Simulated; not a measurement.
## AlHO$_{2}$: single-point calculation

The run: single-point calculation of AlHO$_{2}$. Method and program: RKS PBE-d4/def2-mTZVP.

The geometry comes from this level: PBE-D4/def2-TZVP. Figures and captions count atoms from 1; the log counts them from 0 in places.

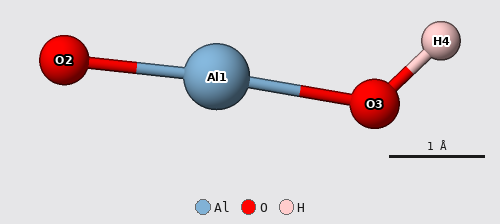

*The input geometry (ball-and-stick view, seen on its broad side; atoms are numbered from 1 in the order of the input). Sticks mark near contacts.*

Bond lengths as drawn: Al–O 1.62 to 1.69 Å and H–O 0.97 Å.

**Input**
```yaml
crystal:
  periodic: [false, false, false]
  atoms:
    - {symbol: Al, position_ang: [-0.196222, -0.571234, -0.089620]}
    - {symbol: O, position_ang: [-0.476353, -2.084564, -0.582227]}
    - {symbol: O, position_ang: [0.022144, 0.999019, 0.498777]}
    - {symbol: H, position_ang: [0.650432, 1.656789, 0.173070]}
basis:
  gaussian: {orbitals: def2-mTZVP}
hamiltonian: {xc: {name: PBE}, dispersion: d4}
scf: {omitted_lower_state_checks: [starts]}
output: {forces: true}
```

Run as:
```bash
dft run in.yaml --threads 4 --pin off --events-out ev --progress --plain --max-ram 3916MiB
```

**Log**
```
Functional definition: PBE
  name "PBE"
  cite "Perdew, Burke & Ernzerhof, Phys. Rev. Lett. 77, 3865 (1996) doi:10.1103/PhysRevLett.77.3865"
  parent pbe
  parameter kappa = 0.804
  parameter beta = 0.06672455060314922
  exchange = pbe_x(kappa = kappa, mu = beta*pi^2/3)
  correlation = pbe_c(beta = beta)
these checks for a lower state are left out or cut short: starts
579 factors; their error is unknown
mean field evaluation 1: about -10682.0692 eV, gradient 1.1e2 eV
mean field evaluation 2: about -10497.7076 eV, gradient 2.1e2 eV
mean field evaluation 4: about -10697.3767 eV, gradient 4.2e1 eV
mean field evaluation 8: about -10701.9497 eV, gradient 2.0e0 eV
mean field evaluation 16: about -10701.9410 eV, gradient 4.3e-5 eV
mean field -10701.94097535 eV, -393.2890768078 hartree, gradient 4.3e-5 eV, S^2 0.000000; 0 other end points of the search recorded, 0 dependent functions left out
the calculation of the forces begins
reference -10701.94101223 eV, -393.2890781631 hartree; 15, 15 occupied and 58, 58 virtual orbitals, 579 factors
Total energy: -10701.99400866 eV, -393.2910257463 hartree
Atom 0 at    -0.196222    -0.571234    -0.089620 Å, force     0.011716    -0.005475    -0.015159 eV/Å
Atom 1 at    -0.476353    -2.084564    -0.582227 Å, force    -0.022952    -0.125375    -0.041193 eV/Å
Atom 2 at     0.022144     0.999019     0.498777 Å, force    -0.124086     0.007190     0.135937 eV/Å
Atom 3 at     0.650432     1.656789     0.173070 Å, force     0.135322     0.123659    -0.079585 eV/Å
Dipole moment:     0.335419     0.917589     0.122191 e Å
Checks for a lower state left out: starts
```

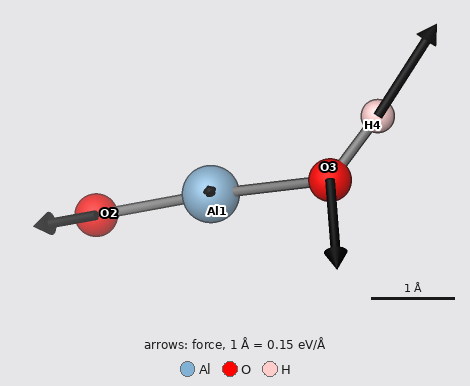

*Forces on the atoms as black arrows (ball-and-stick view, seen at a tilt; atoms are numbered from 1 in the order of the input).*

The largest act on H4 (0.20 eV/Å); O3 (0.18 eV/Å); O2 (0.13 eV/Å). The geometry is not a stationary point of this energy.

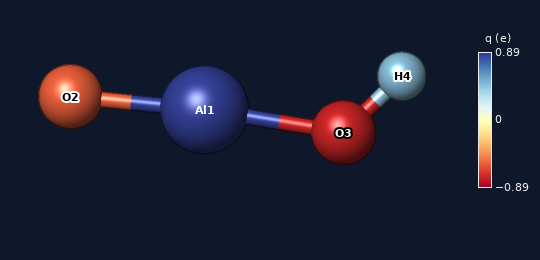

*Mulliken charges, as the colour of each atom (ball-and-stick view, seen on its broad side; atoms are numbered from 1 in the order of the input; Mulliken charges depend strongly on the basis).*

By element: Al +0.85, O −0.75 to −0.56 and H +0.46 e.

**Summary**

| quantity | value |
| --- | --- |
| outcome | converged |
| total energy | −10701.9940 eV |
| mean-field energy | −10701.9410 eV |
| dispersion energy | −0.0530 eV |
| SCF solution under orbital rotations | stable |
| largest force (length of the vector) | 0.200 eV/Å |
| dipole moment | 4.73 D |
| hardware | 4 threads of Arm Neoverse V1, 23 GiB of memory available, shared host |
| peak memory | 0.13 GiB |

Cost: the run behind this (4 atoms in its input) took 0.4 s of wall time on 4 threads of Arm Neoverse V1. The machine was shared with other jobs. The program was a development build.
